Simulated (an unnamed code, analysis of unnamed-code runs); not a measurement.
# V_O (site 2) in Li3VO4 (Pmn2_1), charge +1, part 2 of 2

One charge state (+1) of a vacancy in Li3VO4 (Pmn2_1), run in a cell of 128 host atoms with 1 O taken out.

unnamed code; plane-wave PAW DFT, LDA; relaxation and single points of a defect supercell at fixed charge in a uniform background.

So far: The structure; Relaxation, LDA.

## (2) Relaxation, LDA (continued)

Level of this step: plane-wave PAW DFT, LDA; relaxation of all atoms of a defect supercell at fixed charge in a uniform background (unnamed code).

The steps of the relaxation:

```csv
step,energy less that of the first step (eV),largest force component (eV/Å)
1,0.0000,8.0473
2,-5.2815,3.4807
3,-7.2331,0.5815
4,-7.4003,0.3799
5,-7.2789,0.7977
6,-7.4291,0.0301
7,-7.4300,0.0060
```

Relaxation step 5 was tried and not accepted.

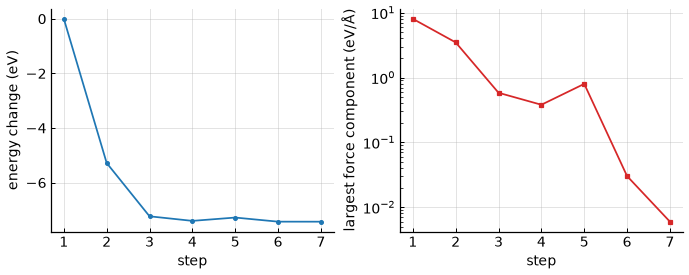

Energy and largest force along the relaxation.

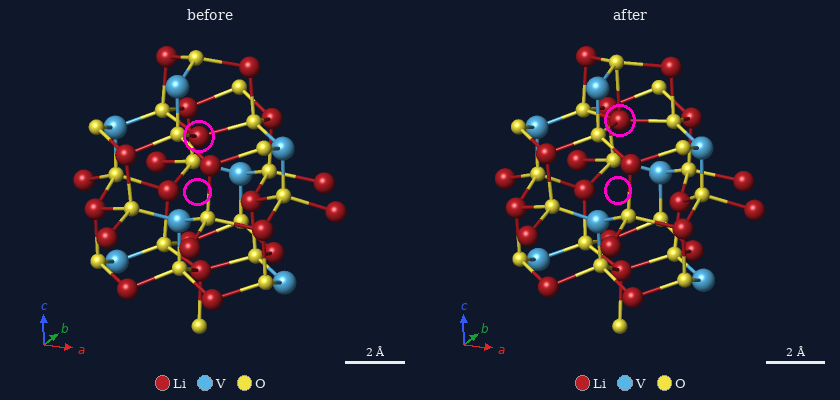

Before and after: the atoms that start within 5 Å of the centre. Li52, which moves most, is ringed if it is among them. A ring with no atom in it marks the empty centre.

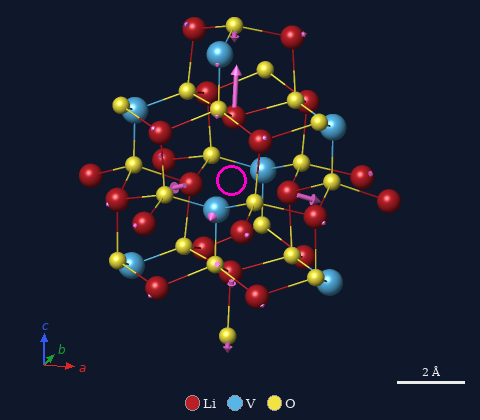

Displacements in the relaxation from the typed sites near the centre, exaggerated, the mean shift taken out; the longest in the cell stands for 0.55 Å. A ring marks the centre wherever it is empty.

The atoms that moved most (Å, from the sites as typed, ahead of the random displacement, the mean shift of all atoms taken out):

```csv
atom,dx,dy,dz,length
Li52,0.000,0.064,0.549,0.553
Li34,-0.267,0.183,-0.111,0.342
Li35,0.265,0.182,-0.110,0.340
V8,-0.001,-0.160,-0.042,0.165
O61,0.000,0.015,-0.139,0.140
Li37,0.000,0.044,-0.110,0.118
Li49,-0.059,0.035,0.014,0.071
Li50,0.059,0.035,0.015,0.070
```

The largest force component ends at 0.0060 eV/Å, within the tolerance of 0.01 eV/Å. The energy fell by 7.43 eV, counted from the randomly displaced start.

Neighbours of the ideal centre at the end:

| atom | distance (Å) |
| --- | --- |
| V8 | 1.869 |
| Li34 | 2.258 |
| Li35 | 2.258 |
| Li52 | 2.494 |
| O16 | 2.736 |
| O12 | 2.825 |
| O13 | 2.826 |
| Li37 | 3.000 |
| O32 | 3.050 |

## (3) Levels and charges at this geometry

This run also reports how far each state near the gap is spread, and the spin density at the nuclei.

The input, qp1_M1.point/input.yaml:

```yaml
crystal:
  checkpoint: "../qp1_M1.relax_smeared.run"
  host: checkpoint
total_charge: 1
basis:
  ecutwfc: 420
  xc_grid: 2
hamiltonian:
  xc: lda
kpoints:
  mp_grid: { grid: [1, 1, 1] }
magnetization:
  spin_polarized: true
  initial_magnetization: 1
  spin_locking: { lock_magnetization: hard }
scf:
  occupations: { method: fermi_dirac, width: 0.01 }
  max_iter: 100
output:
  forces: true
  eigenvalues: true
  charged_corrections:
    epsilon: [3.25, 3.13, 3.33]
    static_epsilon: [6.65, 6.29, 7.7]
    defect_position: [0.25, 0.567644, 0.305013]
  eigenstates: { localisation: true }
  populations: true
  efg: {}
  band_densities: [{ bands: [v1, v1] }, { bands: [c1, c1] }]
  write_density: true
  write_potential: true
  volumetric_format: npy
checkpoint:
  write: "../qp1_M1.point.run"
  compress: false
  write_wavefunctions: false
  write_every: 100000
```

Started as:

```bash
> dft run input.yaml --threads 4 --pin off --max-ram 7536MiB --backend cpu --events-out ev --progress --plain --runs-dir out
```

Numbers of over 12 decimals in the logs are rounded to 6 here.

Log:

```text
[...]
crystal.checkpoint: the structure is that of <dir>, a `relax` run, at its step 7: its result, under lda at a charge of 1 e; 127 atoms read, 1 with a starting moment; this run starts in the magnetic order that was found there; [...]
[...]
Crystal: 127 atoms, lattice volume = 1270.007 Å³
Basis set: ecut = 420 eV, 24799 PW (Γ), exchange–correlation on 180×144×144 points (8 copies of the dense FFT grid, shifted against one another)
Bands: 492, of which v1, the nominal top of the filled ones, is band 365 counted from 1 (364 counted from 0)
Symmetry: 1 space group operations
[...]
k-points: 1
[...]
Starting moments: Σ|m| = 1 μB on 1 of 127 sites
[...]
SCF iter   1: F=—  HF=-90604.391729 eV  |F-HF|=—  |Δ(HF+E_count)|=         —  Δρ=4.83e-2 (↑4.80e-2 ↓4.83e-2)  dr2=1.52e2  dr2_m=1.31e-1  M=1.000 μB ∫|m|=1.207 μB  β_m=0.30  ethr=3.10e-3  ⟨swp⟩=5.0  Hψ=3196  notcnv=0  defer=64
[...]
SCF iter  17: F=-90579.479528 eV  HF=-90579.479528 eV  |F-HF|=5.95e-8  |Δ(HF+E_count)|=   7.01e-9  Δρ=1.19e-6 (↑1.19e-6 ↓1.14e-6)  dr2=7.76e-8  dr2_m=6.10e-11  M=1.000 μB ∫|m|=1.178 μB  ethr=1.37e-11  ⟨swp⟩=13.5  Hψ=6538  notcnv=0
SCF 1 converged in 17 iterations: F = -90579.479528 eV  dr2 = 7.76e-8
[...]
SCF converged after 17 iterations
[...]
Magnetization: 1.0000 μB (365.0000 up, 364.0000 down)
Absolute magnetization: 1.1788 μB (∫|ρ↑−ρ↓|, with the PAW one-centre terms)
[...]
Per-site moments (μB) at R_I (Å): [(-0.000100015, 0.783913), (-8.250043357155779e-5, 0.774485), (-8.287372068190301e-5, 0.774554), [... 124 left out ...]
Free energy (F): -90579.479528 eV
[...]
Internal energy: -90579.479528 eV  (E = F + TS)
E sigma→0 (E₀):  -90579.479528 eV
Fermi energy:    5.560354 (↑ 5.798968, ↓ 4.678916) eV
[...]
--- Forces (eV/Å), atoms counted from 1 ---
  atom   1  Li     0.00184560     0.00250334    -0.00048546
  atom   2  Li    -0.00109013     0.00044337    -0.00095400
  [... 5 atoms left out ...]
  atom   8  V      0.00077793     0.00348190    -0.00347942
  [... 3 atoms left out ...]
  atom  12  O     -0.00105187    -0.00093049     0.00344737
  atom  13  O      0.00087903    -0.00160190     0.00235159
  [... 2 atoms left out ...]
  atom  16  O      0.00089544     0.00040048    -0.00367007
  [... 15 atoms left out ...]
  atom  32  O      0.00092671     0.00087651     0.00480150
  [... 1 atom left out ...]
  atom  34  Li    -0.00075085     0.00122541     0.00320699
  atom  35  Li     0.00286786     0.00176199     0.00214429
  [... 1 atom left out ...]
  atom  37  Li     0.00064039    -0.00391648     0.00027185
  [... 4 atoms left out ...]
  atom  42  O      0.00149177     0.00139661    -0.00262852
  [... 9 atoms left out ...]
  atom  52  Li    -0.00001715    -0.00005213    -0.00385823
  [... 75 atoms left out ...]
  max |Σ_I F_I| component: 5.17e-5 eV/Å
--- PAW observables at the nuclei: V_zz in 10²¹ V/m², potentials from the cell's mean, atoms counted from 1 ---
  [... 14 lines on atoms farther from the defect left out ...]
  atom   8  V  V_zz =   +12.434203   η = 0.1979   by run symmetry: allowed
            electrostatic potential = -2685.228302 V   contact ρ = 65607.308934 e/Å³   contact ρ_s (e/Å³): all electrons +6.275304, valence +7.222084
  [... 6 lines on atoms farther from the defect left out ...]
  atom  12  O  V_zz =    +3.774288   η = 0.3360   by run symmetry: allowed
[...]
atom  13  O  V_zz =    +3.774861   η = 0.3369   by run symmetry: allowed
[...]
atom  16  O  V_zz =    +3.908451   η = 0.4792   by run symmetry: allowed
[...]
atom  32  O  V_zz =    +1.906941   η = 0.5979   by run symmetry: allowed
[...]
atom  34  Li V_zz =    +0.372424   η = 0.1667   by run symmetry: allowed
[...]
atom  35  Li V_zz =    +0.371997   η = 0.1668   by run symmetry: allowed
[...]
atom  37  Li V_zz =    -0.108531   η = 0.7255   by run symmetry: allowed
[...]
atom  42  O  V_zz =    +1.478053   η = 0.3072   by run symmetry: allowed
[...]
atom  52  Li V_zz =    +0.271522   η = 0.6456   by run symmetry: allowed
[...]
F Makov-Payne    = n/a  (the rows are of the electrons' constant alone; dft place-levels tells what screens the charge)
[...]
--- Band table (eV) ---
[...]
--- Löwdin populations: 127 sites ---
  site symbol       q [e]    m [muB]
     0     Li      2.2648     0.0002
     1     Li      2.2647     0.0003
  [... 5 atoms left out ...]
     7      V     11.8645     0.9078
  [... 3 atoms left out ...]
    11      O      6.7550    -0.0169
    12      O      6.7550    -0.0169
  [... 2 atoms left out ...]
    15      O      6.7507    -0.0233
  [... 15 atoms left out ...]
    31      O      6.7983     0.0052
  [... 1 atom left out ...]
    33     Li      2.2575     0.0213
    34     Li      2.2575     0.0214
  [... 1 atom left out ...]
    36     Li      2.2701     0.0055
  [... 4 atoms left out ...]
    41      O      6.8230     0.0050
  [... 9 atoms left out ...]
    51     Li      2.2556     0.0127
  [... 75 atoms left out ...]
  spilling = 0.006273 (of n_electrons = 729.000000)
--- Band densities, each state counted as filled ---
  window                                       electrons  max residual (eV)  cut levels
  bands: [v1, v1]                    1.000000 + 1.000000             1.1e-4           0
  bands: [c1, c1]                    1.000000 + 1.000000             1.7e-4           0
```

Elapsed: 42 s, on 4 threads of Intel Xeon 6975P-C (Granite Rapids), shared host; peak memory 3.4 GiB; 2.6 min of CPU time.

From eigenstates.tsv, first k-point; energies on the run's zero. The participation number counts the atoms that a state is spread over, of 127; bands count from 0.

```csv
spin,band,energy (eV),occupation,participation,largest share on,share
down,358,3.151,1.00,27.6,O88,0.07
down,359,3.189,1.00,30.5,O27,0.06
down,360,3.226,1.00,43.8,O90,0.05
down,361,3.239,1.00,36.1,O93,0.08
down,362,3.260,1.00,31.6,O107,0.05
down,363,3.270,1.00,41.3,O93,0.05
down,364,6.084,0.00,2.3,V8,0.66
down,365,6.946,0.00,2.0,V8,0.70
down,366,7.007,0.00,2.1,V8,0.68
down,367,7.262,0.00,2.7,V24,0.59
down,368,7.274,0.00,2.9,V24,0.58
up,359,3.189,1.00,30.4,O27,0.06
up,360,3.226,1.00,43.7,O90,0.05
up,361,3.239,1.00,36.0,O93,0.08
up,362,3.259,1.00,31.6,O107,0.05
up,363,3.270,1.00,41.0,O123,0.05
up,364,5.037,1.00,2.1,V8,0.68
up,365,6.561,0.00,2.0,V8,0.69
up,366,6.626,0.00,2.0,V8,0.68
up,367,7.255,0.00,2.6,V24,0.61
up,368,7.271,0.00,2.9,V24,0.58
up,369,7.302,0.00,12.0,V54,0.15
```

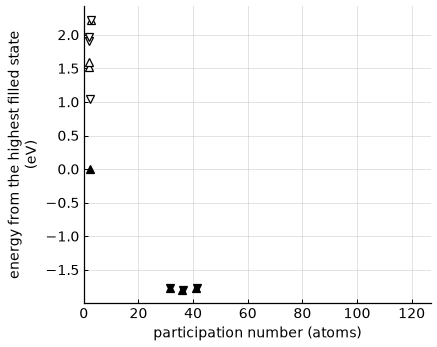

States next to the filling edge at the first k-point: energy against spread. Filled marks are occupied, open marks empty; triangles up and down are the spins.

Under LDA at the zone centre alone, the highest filled state is spin up, spread over 2 of 127 atoms, and the lowest empty one, 1.05 eV above it, is spin down, spread over 2 of 127 atoms.

Valence electrons by atom (Löwdin), nearest atoms first, with the excess over far atoms of the same element, which can also hold differences between inequivalent host sites (the log counts sites from 0):

| atom | distance from the centre (Å) | electrons | excess |
| --- | --- | --- | --- |
| V8 | 1.87 | 11.865 | 0.168 |
| Li34 | 2.26 | 2.258 | -0.006 |
| Li35 | 2.26 | 2.258 | -0.006 |
| Li52 | 2.49 | 2.256 | -0.008 |
| O16 | 2.74 | 6.751 | -0.049 |
| O12 | 2.83 | 6.755 | -0.045 |
| O13 | 2.83 | 6.755 | -0.045 |
| Li37 | 3.00 | 2.270 | 0.006 |

The largest moments in the atoms' spheres: V8 0.43, O16 -0.03, O13 -0.02, O12 -0.02, O32 0.00, O42 0.00 μB.

Isotropic hyperfine couplings from the contact spin densities (Fermi contact term with core polarisation, no dipolar part), the largest:

| atom | isotope | distance from the centre (Å) | contact spin density (e/Å³) | A (MHz) |
| --- | --- | --- | --- | --- |
| V8 | 51V | 1.87 | 6.28 | 1094.7 |
| O32 | 17O | 3.05 | 0.0937 | -8.4 |
| V24 | 51V | 4.57 | 0.0347 | 6.1 |
| O41 | 17O | 3.10 | 0.0396 | -3.6 |
| O43 | 17O | 3.10 | 0.0395 | -3.6 |
| O42 | 17O | 3.09 | 0.0381 | -3.4 |
| O105 | 17O | 3.10 | 0.0380 | -3.4 |
| Li35 | 7Li | 2.26 | 0.00747 | 1.9 |
| Li34 | 7Li | 2.26 | 0.00741 | 1.9 |
| O14 | 17O | 5.31 | 0.0158 | -1.4 |

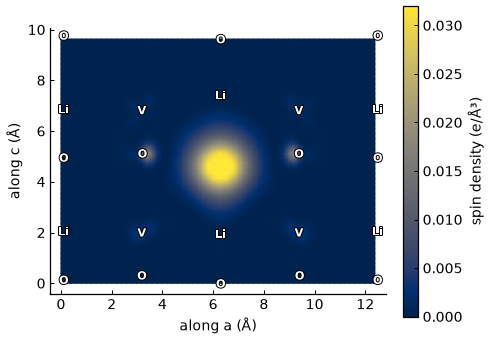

Spin density in the ac plane at fractional y = 0.568, through the centre, with atoms of Li and V and O within 0.45 Å of it.

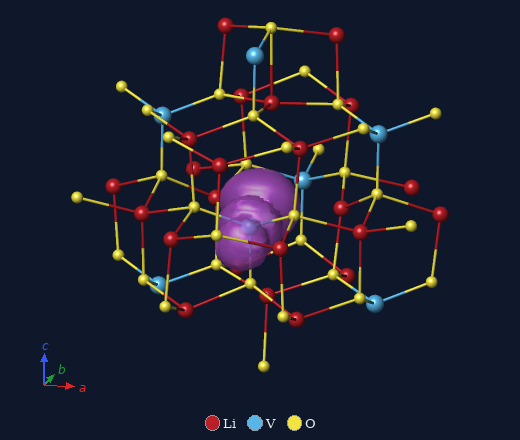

Surface of spin density = 0.023 e/Å³, which holds about 70 % of the integral of its size. Atoms within 5.5 Å of the centre are drawn.

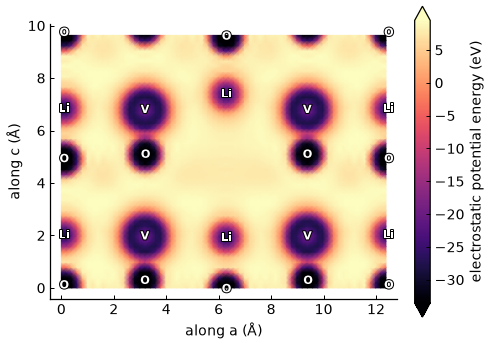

Electrostatic potential energy in the ac plane at fractional y = 0.568, through the centre, with atoms of Li and V and O within 0.45 Å of it. With pseudopotentials it is smooth inside the atoms' cores, unlike the true potential.

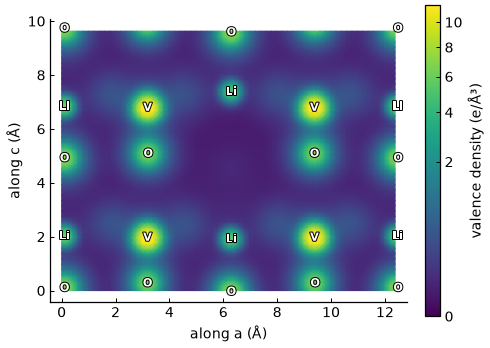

Valence density in the ac plane at fractional y = 0.568, through the centre, with atoms of Li and V and O within 0.45 Å of it. It is the smooth field of the valence electrons, not physical close to the nuclei. The colour scale is stretched toward low values.

From the caveats of place-levels on the LDA run of this state at the zone centre alone, each cut to its opening words:

- charge +1 (1 μB): its only k-point is the zone centre, where a defect's energies can be off by tenths of an eV or more
- charge +1 (1 μB): it set out from the moments of a save, which an earlier run chose
- charge +1 (1 μB): flagged: stability check not made

## (4) Summary of results

```yaml
charge: +1
total_moment: 1.00 μB, locked in the input
energy_gained_in_the_first_finished_relaxation_of_this_state_as_set_up: 7.43 eV, from the randomly displaced start
largest_displacement_from_the_ideal_sites: 0.55 Å
atoms_nearest_to_the_centre: V 1.87, Li 2.26, Li 2.26, Li 2.49, O 2.74, O 2.83, O 2.83 Å
correction_by_place_levels_image_charge_and_alignment_lda: 0.19 eV
highest_filled_state_at_the_first_k_point: spin up, spread over 2 of 127 atoms
lowest_empty_state_at_the_first_k_point: 1.05 eV above it, spin down, spread over 2 of 127 atoms
largest_contact_hyperfine_coupling: 1095 MHz (51V, V8)
```

At charge +1 the cell relaxes by 7.43 eV from its start (a figure that depends in part on that start) in its first finished relaxation; after the last one (LDA) atoms stand up to 0.55 Å from the ideal sites; at the first k-point the highest filled state is spread over 2 of 127 atoms and the lowest empty one lies 1.05 eV above it. place-levels (LDA) holds charge +1 at 1 μB, and puts (+1/0) at 2.66 eV above the valence top, with a gap of 4.10 eV. The energy fell by 7.430 eV from the randomly displaced start; against the sites as typed, Li52 ends farthest off, by 0.55 Å, once the mean shift is taken out. Against a neutral run at the same places, place-levels reads the difference in charge as narrow (1.20 Å where it is widest against the cell, wide from 1.67 Å); the carrier so read can be that of either run. Limits: sampling at the zone centre alone can move energies of charged and open-shell states by tenths of an eV or more in cells of this size; LDA makes the gap too small and tends to spread out bound carriers.

[Logs are printed without paths, hosts, clocks, repeated set-up lines and the standing remarks that a program may print on its own settings, such as how far it seeks lower states.]

[Hosts, paths, dates, database ids (printed as entryN), source tags and the programs' standing remarks are cut or masked in the printed files.]

[A defect's name tells the site on which it was built; relaxed atoms can leave that site.]

[For some hosts the program warned that the k-mesh of the response run may be too coarse for force constants and the static dielectric constant; such warnings are not shown here.]
